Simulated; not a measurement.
Geometry relaxation, with input and output: C4H (part 1 of 2)

System: C4H (slab, 20 atoms in the cell).
Method: DFT r2SCAN, scalar-relativistic, plane waves, PAW, no spin polarisation.

The structure derives from an entry of the Crystallography Open Database. The input holds or restrains some coordinates. Forces given for the steps count only the free coordinates.

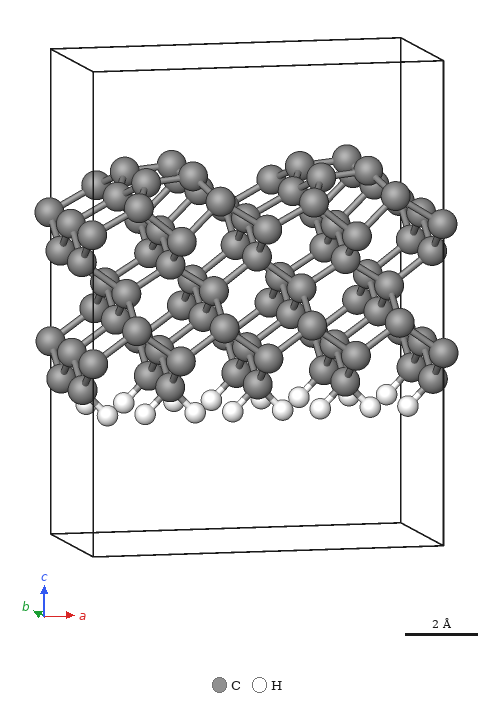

**Figure 1.** The input geometry (ball-and-stick view of the 2 × 2 repeat of the cell, with the vacuum cut short, seen slightly off an axis). An atom can appear more than once, as a periodic image.

## The input
```yaml
crystal:
  lattice:
    - [5.0350011261, 0.0, 0.0]
    - [0.0, 2.5175005631, 0.0]
    - [0.0, 0.0, 19.7329018234]
  atoms:
    - { symbol: C, position: [0.5, 0.5, 0.2357689632] }
    - { symbol: C, position: [0.0, 0.5, 0.2357689632] }
    - { symbol: C, position: [0.5, 0.0, 0.2808748918] }
    - { symbol: C, position: [0.0, 0.0, 0.2808748918] }
    - { symbol: C, position: [0.75, 0.0, 0.3259808203] }
    - { symbol: C, position: [0.25, 0.0, 0.3259808203] }
    - { symbol: C, position: [0.75, 0.5, 0.3710867489] }
    - { symbol: C, position: [0.25, 0.5, 0.3710867489] }
    - { symbol: C, position: [-0.0043100572, 0.5, 0.4184069515] }
    - { symbol: C, position: [0.5020153626, 0.5, 0.4107090071] }
    - { symbol: C, position: [-0.0062465727, 0.0, 0.465049445] }
    - { symbol: C, position: [0.5056485455, 0.0, 0.4515841181] }
    - { symbol: C, position: [0.2605859031, 0.0, 0.5015282149] }
    - { symbol: C, position: [0.7266759275, 0.0, 0.507135589] }
    - { symbol: C, position: [0.3627713354, 0.5, 0.5284264979] }
    - { symbol: C, position: [0.6306523211, 0.5, 0.5358253084] }
    - { symbol: H, position: [0.6429144453, 0.5, 0.1982508924] }
    - { symbol: H, position: [0.3570855547, 0.5, 0.1982508924] }
    - { symbol: H, position: [0.1423584706, 0.5, 0.1980631397] }
    - { symbol: H, position: [-0.1423584706, 0.5, 0.1980631397] }
basis:
  ecutwfc: 500
kpoints:
  mp_grid: { grid: [5, 10, 1] }
hamiltonian:
  xc: r2scan
scf:
  occupations: { method: gaussian, width: 0.05 }
output:
  forces: true
  eigenvalues: true
  write_density: true
  write_potential: true
  elf: true
  volumetric_format: npy
relax:
  adjacent_minimum: "off"
  f_tol: 0.03
  max_steps: 30
  constraints:
    - { sites: [0, 1, 2, 3, 4, 5, 6, 7, 16, 17, 18, 19] }
    - { sites: [14, 15], fix: z }
efield:
  axis: 3
  dipole_correction: true
  ramp_width: 0.04
```

Command:
```bash
dft run input.yaml --threads 4 --pin off --max-ram 12288MiB --backend cpu --events-out ev --progress --plain --runs-dir out
```

## Log
```
Engine: dft, aarch64-unknown-linux-gnu
Pseudopotentials: kind: paw
Pseudopotential: C, paw, valence charge 4, recommended cutoff 500 eV (meta_gga), C.paw
Pseudopotential: H, paw, valence charge 1, recommended cutoff 500 eV (meta_gga), H.paw
Functional definition: r2SCAN
  parameter k0 = 0.174
  parameter k1 = 0.065
  parameter a1 = 4.9479
  exchange = r2scan_x(k0 = k0, k1 = k1, a1 = a1)
  correlation = r2scan_c
Crystal: 20 atoms, lattice volume = 250.127 Å³
Basis set: ecut = 500 eV, 6389 PW (Γ), exchange–correlation on 160×80×576 points (64 copies of the dense FFT grid, shifted against one another)
Bands: 54, of which v1, the nominal top of the filled ones, is band 34 counted from 1 (33 counted from 0)
Symmetry: 2 space group operations
Space group: Pm (ITA 6), of the structure as read, at distance tolerance 6.3e-5 Å
k-points: 18 of 50 (time reversal used)
Non-local potential: C, projectors of the file, l = 0: 2, l = 1: 2, l = 2: 1
Non-local potential: H, projectors of the file, l = 0: 2, l = 1: 1
PAW form: soft (Blöchl's): semilocal exchange-correlation on the pseudo side does not see the compensation charge
PAW frozen core: C, regenerated for the run's functional (the file was generated under x = pbe(κ = 0.804, μ = 0.2195149727645171), c = pbe(β = 0.06672455060314922))
PAW one-centre angular grid: C, 302 points (default); XC on 239 of its mesh's 2573 points in the sphere
PAW one-centre angular grid: H, 302 points (default); XC on 160 Gauss nodes
Initial density: superposition of atomic densities (neutral atoms: chi_scale 0, normalization atom), corrected by the library's trained network
Initial wavefunctions: pseudopotential atomic-orbital guess
Functional: x = r2scan, c = r2scan; τ floored in thin density (d = 2e-4 eV/Å³)
SCF iter   1: F=—  HF=-4080.431497 eV  |F-HF|=—  |Δ(HF+E_count)|=         —  Δρ=1.37e-2  dr2=8.79e-1  dr2_τ=3.56e0  ethr=1.77e-3  p=-0.113 e·Å  D=-8.16e-2 V/Å  ΔV_dip=1.61 eV  dr2_dipole=4.95e-2  V_vac-E_F(+/−)=3.98/2.37 eV  ⟨swp⟩=10.1  Hψ=6364  notcnv=0  defer=175
efield: sawtooth ramp at fractional position 0.8469 (placed from the atoms, in the widest stretch of the axis that holds none; the zero of the levels goes with the place), width 0.0400; the density the first Hamiltonian is built on has a dipole p = -0.113 e·Å; the dipole correction subtracts the counter field D = -8.16e-2 V/Å, which shifts the + side's vacuum level by +1.61 eV against the − side's; the planar-averaged density in the ramp window peaks in size at 1.5e-4 e/Å³
preconditioner: auto → Resta (q_TF=auto, 2.196 Å⁻¹)  ε∞=2.4  [insulator: Δε(μ)=1.099 eV  Ē_g=16.642 eV  σ=0.050 eV  W_gap=1.00  n_scr=34 (ndim 8)  ℏωp=19.4 eV  f_vac=0.536  D(μ)=0.00/eV (n_scr^D=0)  ε∞_Penn≈2.4  vacuum switching on, ρ_ref=2.0e-2 e/Å³]
SCF iter   2: F=—  HF=-4080.574614 eV  |F-HF|=—  |Δ(HF+E_count)|=   1.43e-1  Δρ=7.37e-3  dr2=1.27e-1  dr2_τ=1.56e-2  ethr=1.29e-3  p=-0.220 e·Å  D=-1.59e-1 V/Å  ΔV_dip=3.13 eV  dr2_dipole=4.80e-4  V_vac-E_F(+/−)=4.65/1.52 eV  ⟨swp⟩=3.5  Hψ=1886  notcnv=0  defer=263
SCF iter   3: F=—  HF=-4080.565740 eV  |F-HF|=—  |Δ(HF+E_count)|=   8.87e-3  Δρ=3.83e-3  dr2=2.45e-2  dr2_τ=2.52e-3  ethr=1.87e-4  p=-0.223 e·Å  D=-1.61e-1 V/Å  ΔV_dip=3.18 eV  dr2_dipole=1.44e-3  V_vac-E_F(+/−)=4.56/1.38 eV  ⟨swp⟩=2.7  Hψ=1473  notcnv=0  defer=264
SCF iter   4: F=—  HF=-4080.568421 eV  |F-HF|=—  |Δ(HF+E_count)|=   2.68e-3  Δρ=1.92e-3  dr2=9.04e-3  dr2_τ=9.25e-4  ethr=3.60e-5  p=-0.245 e·Å  D=-1.77e-1 V/Å  ΔV_dip=3.50 eV  dr2_dipole=1.26e-4  V_vac-E_F(+/−)=4.62/1.12 eV  ⟨swp⟩=2.7  Hψ=1356  notcnv=0  defer=264
SCF iter   5: F=—  HF=-4080.568765 eV  |F-HF|=—  |Δ(HF+E_count)|=   3.44e-4  Δρ=4.12e-4  dr2=3.52e-4  dr2_τ=2.96e-5  ethr=1.33e-5  p=-0.258 e·Å  D=-1.87e-1 V/Å  ΔV_dip=3.68 eV  dr2_dipole=4.21e-7  V_vac-E_F(+/−)=4.66/0.97 eV  ⟨swp⟩=2.6  Hψ=1427  notcnv=0  defer=264
SCF iter   6: F=—  HF=-4080.569048 eV  |F-HF|=—  |Δ(HF+E_count)|=   2.83e-4  Δρ=1.27e-4  dr2=3.52e-5  dr2_τ=2.95e-6  ethr=5.18e-7  p=-0.260 e·Å  D=-1.88e-1 V/Å  ΔV_dip=3.72 eV  dr2_dipole=3.46e-6  V_vac-E_F(+/−)=4.66/0.95 eV  ⟨swp⟩=2.0  Hψ=1471  notcnv=0  defer=264
SCF iter   7: F=-4080.569104 eV  HF=-4080.569105 eV  |F-HF|=1.45e-6  |Δ(HF+E_count)|=   5.78e-5  Δρ=2.93e-5  dr2=5.34e-6  dr2_τ=3.39e-7  ethr=3.31e-8  p=-0.262 e·Å  D=-1.89e-1 V/Å  ΔV_dip=3.74 eV  dr2_dipole=1.42e-6  V_vac-E_F(+/−)=4.66/0.92 eV  ⟨swp⟩=32.4  Hψ=13809  notcnv=0
SCF 1 converged in 7 iterations: F = -4080.569104 eV  dr2 = 5.34e-6
  Residual-converged pass: ⟨swp⟩=1.0  Hψ=1044  notcnv=0  max |occ|·‖R‖ = 6.8e-9 eV (tolerance 1.0e-8 eV)  dr2=5.34e-6  dr2_τ=3.39e-7  dr2_onsite=2.16e-8  max |Δocc| = 2.4e-94
  greatest PAW one-centre occupation: 0.696 electrons in one spin orbital (limit 2), on the C atom at site 14 (counted from 0), in its partial waves of l = 0
relax step   1: F+E_penalty+E_count = -4080.56910397 eV  Δ(F+E_penalty+E_count) = +0.000e0 eV  max|allowed force component| = 2.153e0 eV/Å  Δτ_max = 0.0000 Å  (7 SCF iters, dr2 threshold 2.25e-5 eV, accepted)
Initial density: handed on by an earlier stage of this run
Initial wavefunctions: those handed on with the density
iter 1 solved again at ethr=3.38e-5 eV; its pass at ethr=3.10e-3 eV (dr2=2.30e-2 eV) is discarded
SCF iter   1: F=—  HF=-4080.661707 eV  |F-HF|=—  |Δ(HF+E_count)|=         —  Δρ=3.86e-3  dr2=2.17e-2  dr2_τ=4.06e-2  ethr=3.38e-5  p=-0.262 e·Å  D=-1.89e-1 V/Å  ΔV_dip=3.74 eV  dr2_dipole=1.41e-4  V_vac-E_F(+/−)=4.72/0.98 eV  ⟨swp⟩=2.1  Hψ=3110  notcnv=0  defer=261
efield: sawtooth ramp at fractional position 0.8469 (handed on by an earlier solve), width 0.0400; the density the first Hamiltonian is built on has a dipole p = -0.262 e·Å; the dipole correction subtracts the counter field D = -1.89e-1 V/Å, which shifts the + side's vacuum level by +3.74 eV against the − side's; the planar-averaged density in the ramp window peaks in size at 2.9e-6 e/Å³
preconditioner: auto → Resta (q_TF=auto, 2.196 Å⁻¹)  ε∞=2.3  [insulator: Δε(μ)=1.460 eV  Ē_g=16.794 eV  σ=0.050 eV  W_gap=1.00  n_scr=34 (ndim 8)  ℏωp=19.4 eV  f_vac=0.542  D(μ)=0.00/eV (n_scr^D=0)  ε∞_Penn≈2.3  vacuum switching on, ρ_ref=2.0e-2 e/Å³]
SCF iter   2: F=—  HF=-4080.669330 eV  |F-HF|=—  |Δ(HF+E_count)|=   7.62e-3  Δρ=1.78e-3  dr2=3.60e-3  dr2_τ=1.62e-4  ethr=3.19e-5  p=-0.258 e·Å  D=-1.87e-1 V/Å  ΔV_dip=3.68 eV  dr2_dipole=1.62e-4  V_vac-E_F(+/−)=4.74/1.05 eV  ⟨swp⟩=2.1  Hψ=1276  notcnv=0  defer=261
SCF iter   3: F=—  HF=-4080.669613 eV  |F-HF|=—  |Δ(HF+E_count)|=   2.84e-4  Δρ=6.56e-4  dr2=7.55e-4  dr2_τ=4.08e-5  ethr=5.29e-6  p=-0.267 e·Å  D=-1.93e-1 V/Å  ΔV_dip=3.81 eV  dr2_dipole=7.61e-5  V_vac-E_F(+/−)=4.79/0.98 eV  ⟨swp⟩=2.6  Hψ=1458  notcnv=0  defer=261
SCF iter   4: F=—  HF=-4080.669651 eV  |F-HF|=—  |Δ(HF+E_count)|=   3.78e-5  Δρ=1.58e-4  dr2=8.07e-5  dr2_τ=8.12e-6  ethr=1.47e-7  p=-0.264 e·Å  D=-1.91e-1 V/Å  ΔV_dip=3.77 eV  dr2_dipole=6.41e-6  V_vac-E_F(+/−)=4.79/1.02 eV  ⟨swp⟩=25.9  Hψ=12704  notcnv=0
SCF iter   5: F=-4080.669643 eV  HF=-4080.669650 eV  |F-HF|=7.22e-6  |Δ(HF+E_count)|=   1.57e-6  Δρ=7.63e-5  dr2=1.58e-5  dr2_τ=1.94e-6  ethr=1.19e-7  p=-0.265 e·Å  D=-1.92e-1 V/Å  ΔV_dip=3.78 eV  dr2_dipole=3.41e-8  V_vac-E_F(+/−)=4.79/1.01 eV  ⟨swp⟩=19.4  Hψ=11088  notcnv=0
SCF 2 converged in 5 iterations: F = -4080.669643 eV  dr2 = 1.58e-5
  greatest PAW one-centre occupation: 0.694 electrons in one spin orbital (limit 2), on the C atom at site 14 (counted from 0), in its partial waves of l = 0
relax step   2: F+E_penalty+E_count = -4080.66964253 eV  Δ(F+E_penalty+E_count) = -1.005e-1 eV  max|allowed force component| = 8.248e-1 eV/Å  Δτ_max = 0.0509 Å  (5 SCF iters, dr2 threshold 1.00e-4 eV, accepted)
SCF iter   1: F=—  HF=-4080.682445 eV  |F-HF|=—  |Δ(HF+E_count)|=         —  Δρ=1.94e-3  dr2=6.06e-3  dr2_τ=9.55e-3  ethr=6.85e-5  p=-0.265 e·Å  D=-1.92e-1 V/Å  ΔV_dip=3.78 eV  dr2_dipole=4.34e-5  V_vac-E_F(+/−)=4.82/1.04 eV  ⟨swp⟩=3.0  Hψ=2055  notcnv=0  defer=257
efield: sawtooth ramp at fractional position 0.8469 (handed on by an earlier solve), width 0.0400; the density the first Hamiltonian is built on has a dipole p = -0.265 e·Å; the dipole correction subtracts the counter field D = -1.92e-1 V/Å, which shifts the + side's vacuum level by +3.78 eV against the − side's; the planar-averaged density in the ramp window peaks in size at 3.0e-6 e/Å³
preconditioner: auto → Resta (q_TF=auto, 2.196 Å⁻¹)  ε∞=2.3  [insulator: Δε(μ)=1.450 eV  Ē_g=16.800 eV  σ=0.050 eV  W_gap=1.00  n_scr=34 (ndim 8)  ℏωp=19.4 eV  f_vac=0.541  D(μ)=0.00/eV (n_scr^D=0)  ε∞_Penn≈2.3  vacuum switching on, ρ_ref=2.0e-2 e/Å³]
SCF iter   2: F=—  HF=-4080.683632 eV  |F-HF|=—  |Δ(HF+E_count)|=   1.19e-3  Δρ=8.62e-4  dr2=8.85e-4  dr2_τ=5.05e-5  ethr=8.92e-6  p=-0.263 e·Å  D=-1.90e-1 V/Å  ΔV_dip=3.75 eV  dr2_dipole=3.94e-5  V_vac-E_F(+/−)=4.83/1.08 eV  ⟨swp⟩=2.0  Hψ=1587  notcnv=0  defer=260
SCF iter   3: F=—  HF=-4080.683691 eV  |F-HF|=—  |Δ(HF+E_count)|=   5.96e-5  Δρ=3.29e-4  dr2=1.72e-4  dr2_τ=1.07e-5  ethr=1.30e-6  p=-0.267 e·Å  D=-1.93e-1 V/Å  ΔV_dip=3.81 eV  dr2_dipole=1.19e-5  V_vac-E_F(+/−)=4.85/1.05 eV  ⟨swp⟩=2.4  Hψ=1275  notcnv=0  defer=260
SCF iter   4: F=-4080.683694 eV  HF=-4080.683716 eV  |F-HF|=2.20e-5  |Δ(HF+E_count)|=   2.46e-5  Δρ=9.78e-5  dr2=3.22e-5  dr2_τ=3.11e-6  ethr=6.25e-8  p=-0.266 e·Å  D=-1.92e-1 V/Å  ΔV_dip=3.79 eV  dr2_dipole=2.07e-6  V_vac-E_F(+/−)=4.86/1.06 eV  ⟨swp⟩=24.3  Hψ=11837  notcnv=0
SCF 3 converged in 4 iterations: F = -4080.683694 eV  dr2 = 3.22e-5
  greatest PAW one-centre occupation: 0.693 electrons in one spin orbital (limit 2), on the C atom at site 11 (counted from 0), in its partial waves of l = 0
relax step   3: F+E_penalty+E_count = -4080.68369376 eV  Δ(F+E_penalty+E_count) = -1.405e-2 eV  max|allowed force component| = 5.830e-2 eV/Å  Δτ_max = 0.0269 Å  (4 SCF iters, dr2 threshold 4.25e-5 eV, accepted)
SCF iter   1: F=—  HF=-4080.683904 eV  |F-HF|=—  |Δ(HF+E_count)|=         —  Δρ=6.32e-4  dr2=8.37e-4  dr2_τ=7.31e-4  ethr=7.13e-6  p=-0.266 e·Å  D=-1.92e-1 V/Å  ΔV_dip=3.79 eV  dr2_dipole=3.04e-6  V_vac-E_F(+/−)=4.86/1.06 eV  ⟨swp⟩=2.0  Hψ=1972  notcnv=0  defer=223
efield: sawtooth ramp at fractional position 0.8469 (handed on by an earlier solve), width 0.0400; the density the first Hamiltonian is built on has a dipole p = -0.266 e·Å; the dipole correction subtracts the counter field D = -1.92e-1 V/Å, which shifts the + side's vacuum level by +3.79 eV against the − side's; the planar-averaged density in the ramp window peaks in size at 3.0e-6 e/Å³
preconditioner: auto → Resta (q_TF=auto, 2.196 Å⁻¹)  ε∞=2.3  [insulator: Δε(μ)=1.454 eV  Ē_g=16.802 eV  σ=0.050 eV  W_gap=1.00  n_scr=34 (ndim 8)  ℏωp=19.4 eV  f_vac=0.541  D(μ)=0.00/eV (n_scr^D=0)  ε∞_Penn≈2.3  vacuum switching on, ρ_ref=2.0e-2 e/Å³]
SCF iter   2: F=—  HF=-4080.683952 eV  |F-HF|=—  |Δ(HF+E_count)|=   4.81e-5  Δρ=3.45e-4  dr2=2.76e-4  dr2_τ=4.08e-5  ethr=1.23e-6  p=-0.266 e·Å  D=-1.93e-1 V/Å  ΔV_dip=3.80 eV  dr2_dipole=3.07e-6  V_vac-E_F(+/−)=4.86/1.06 eV  ⟨swp⟩=2.1  Hψ=1532  notcnv=0  defer=228
SCF iter   3: F=—  HF=-4080.683929 eV  |F-HF|=—  |Δ(HF+E_count)|=   2.27e-5  Δρ=1.88e-4  dr2=3.61e-5  dr2_τ=2.50e-6  ethr=4.05e-7  p=-0.266 e·Å  D=-1.92e-1 V/Å  ΔV_dip=3.79 eV  dr2_dipole=9.02e-8  V_vac-E_F(+/−)=4.85/1.06 eV  ⟨swp⟩=2.1  Hψ=1143  notcnv=0  defer=228
SCF iter   4: F=—  HF=-4080.683921 eV  |F-HF|=—  |Δ(HF+E_count)|=   7.64e-6  Δρ=4.76e-5  dr2=2.13e-6  dr2_τ=1.17e-7  ethr=5.31e-8  p=-0.266 e·Å  D=-1.92e-1 V/Å  ΔV_dip=3.79 eV  dr2_dipole=1.29e-8  V_vac-E_F(+/−)=4.85/1.06 eV  ⟨swp⟩=2.1  Hψ=1247  notcnv=0  defer=228
SCF iter   5: F=-4080.683922 eV  HF=-4080.683922 eV  |F-HF|=5.35e-9  |Δ(HF+E_count)|=   6.15e-7  Δρ=8.78e-6  dr2=9.19e-8  dr2_τ=7.89e-9  ethr=1.47e-10  p=-0.266 e·Å  D=-1.92e-1 V/Å  ΔV_dip=3.79 eV  dr2_dipole=7.79e-9  V_vac-E_F(+/−)=4.85/1.06 eV  ⟨swp⟩=17.9  Hψ=9766  notcnv=0
SCF 4 converged in 5 iterations: F = -4080.683922 eV  dr2 = 9.19e-8
relax step   4: F+E_penalty+E_count = -4080.68392203 eV  Δ(F+E_penalty+E_count) = -2.283e-4 eV  max|allowed force component| = 1.892e-2 eV/Å  Δτ_max = 0.0049 Å  (5 SCF iters, accepted)
iter 1 solved again at ethr=1.35e-10 eV; its pass at ethr=3.10e-3 eV (dr2=9.20e-8 eV) is discarded
SCF iter   1: F=—  HF=-4080.683922 eV  |F-HF|=—  |Δ(HF+E_count)|=         —  Δρ=8.78e-6  dr2=9.19e-8  dr2_τ=7.89e-9  ethr=1.35e-10  p=-0.266 e·Å  D=-1.92e-1 V/Å  ΔV_dip=3.79 eV  dr2_dipole=7.78e-9  V_vac-E_F(+/−)=4.85/1.06 eV  ⟨swp⟩=1.0  Hψ=2730  notcnv=0
efield: sawtooth ramp at fractional position 0.8469 (kept from the solve that this one continues, or follows in the run), width 0.0400; the density the first Hamiltonian is built on has a dipole p = -0.266 e·Å; the dipole correction subtracts the counter field D = -1.92e-1 V/Å, which shifts the + side's vacuum level by +3.79 eV against the − side's; the planar-averaged density in the ramp window peaks in size at 3.0e-6 e/Å³
preconditioner: auto → Resta (q_TF=auto, 2.196 Å⁻¹)  ε∞=2.3  [insulator: Δε(μ)=1.452 eV  Ē_g=16.800 eV  σ=0.050 eV  W_gap=1.00  n_scr=34 (ndim 8)  ℏωp=19.4 eV  f_vac=0.541  D(μ)=0.00/eV (n_scr^D=0)  ε∞_Penn≈2.3  vacuum switching on, ρ_ref=2.0e-2 e/Å³]
SCF iter   2: F=-4080.683922 eV  HF=-4080.683922 eV  |F-HF|=1.38e-8  |Δ(HF+E_count)|=   2.44e-8  Δρ=4.86e-6  dr2=2.02e-8  dr2_τ=1.04e-9  ethr=1.35e-10  p=-0.266 e·Å  D=-1.92e-1 V/Å  ΔV_dip=3.79 eV  dr2_dipole=4.84e-10  V_vac-E_F(+/−)=4.85/1.06 eV  ⟨swp⟩=14.2  Hψ=8346  notcnv=0
SCF 5 converged in 2 iterations: F = -4080.683922 eV  dr2 = 2.02e-8
```

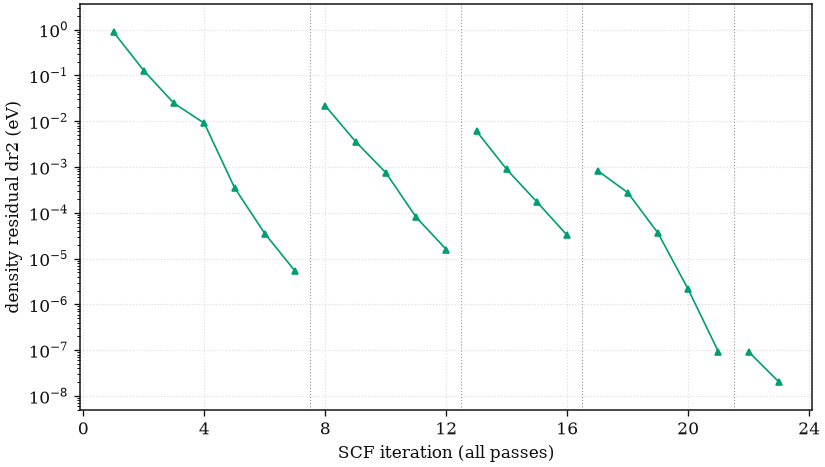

**Figure 2.** Convergence of the self-consistent field: density residual dr2 against the SCF iteration. Dotted lines part the SCF passes that the log prints in full.

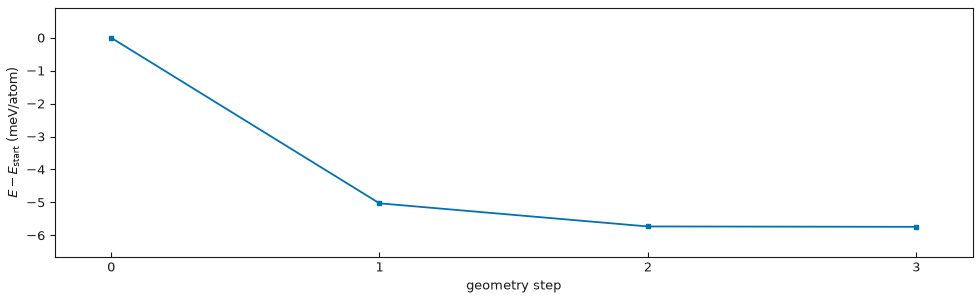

**Figure 3.** Progress of the restrained relaxation, step by step (the first geometry is step 0 here and step 1 in the log).

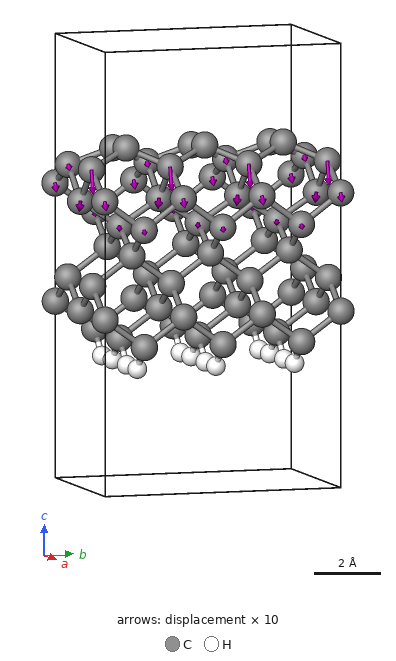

**Figure 4.** The starting structure with the displacements as pink arrows, magnified 10 times (ball-and-stick view of the 1 × 3 repeat of the cell, with the vacuum cut short, seen slightly off an axis). The atom that moves furthest is C14 (0.078 Å). H stays in place. The lattice vectors keep their values. Distances before and after: C14–C16 1.462 → 1.495 Å, C11–C14 1.581 → 1.555 Å, C8–C10 1.490 → 1.476 Å, C12–C13 1.579 → 1.569 Å. Among the angles that change: C16–C14–C16 118.8° → 114.7°, C11–C14–C12 103.7° → 107.1°. Over 3 geometry steps the energy falls by 5.7 meV per atom. The largest force component goes from 2.2 to 0.019 eV/Å. (Atoms are counted from 1 in the order of the input.)

The r2SCAN relaxation behind this (20 atoms in its input) took 83 s (wall time) on 4 threads of Arm Neoverse V1, with a peak memory of 1.2 GiB. The host was shared, and the program was a development build.
